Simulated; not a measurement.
# Exchange couplings of CdCr₂Se₄

CdCr₂Se₄, cubic, space group Fd3̄m (No. 227), with a = 10.740 Å. The couplings belong to the ferromagnetic state, calculated with the PBE+U functional (a plane-wave cutoff of 420 eV and 6 × 6 × 6 k-points), with U = 3.5 eV on Cr d; the moments are 3.14 μB on Cr, counted near the atoms alone. They come from small turns of the moments, whose directions were held while everything else could respond. J is defined by E = −Σ J(ij) e(i)·e(j), with unit vectors along the moments and each pair counted twice, so positive values favour parallel moments.

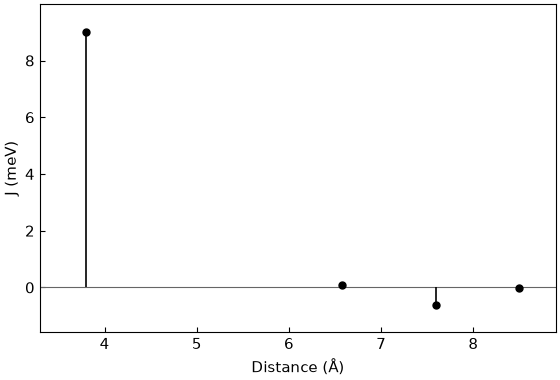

The couplings that matter, and how the neighbours point in this state:

| distance (Å) | parallel neighbours | antiparallel neighbours | J (meV) |
| --- | --- | --- | --- |
| 3.80 | 6 | 0 | 9.02 |
| 7.59 | 12 | 0 | −0.57 |

## Exercises

1. Which pairs couple most strongly, and how do they want to align?
2. Add up the couplings of one atom, with a plus sign for parallel and a minus sign for antiparallel neighbours. Which ordering temperature does mean-field theory give?

## Answers

1. The strongest coupling, 9.02 meV, joins Cr–Cr pairs 3.80 Å apart (6 neighbours) and favours parallel moments.
2. The sum is 47.3 meV. Mean-field theory for classical spins gives T = 2 × 47.3 meV / (3 k_B) = 366 K. Couplings too weak for the table change this by about two percent, and fluctuations bring the real transition of such a model lower.

As a check, the couplings were set against total energies of other collinear orders: the costlier of the two lies 70.6 meV a magnetic atom above this state in self-consistent runs, and 73.4 meV by the couplings. The measured Curie temperature is about 129 K (arXiv:0907.5087).

Run times and hardware (PBE+U, spin-polarised, Cr2CdSe4, 14 atoms, k-mesh 6×6×6, cutoff 420 eV), all on 8 threads of Arm Neoverse V2, shared host:

| run | runs | wall time |
| --- | --- | --- |
| SCF | 2 | 94 s to 1.9 min each |
| SCF, exchange couplings and bands, from a saved state | 1 | 31 min |

Each time is that of one step. Some steps read the files of earlier runs, which need not all be listed here.
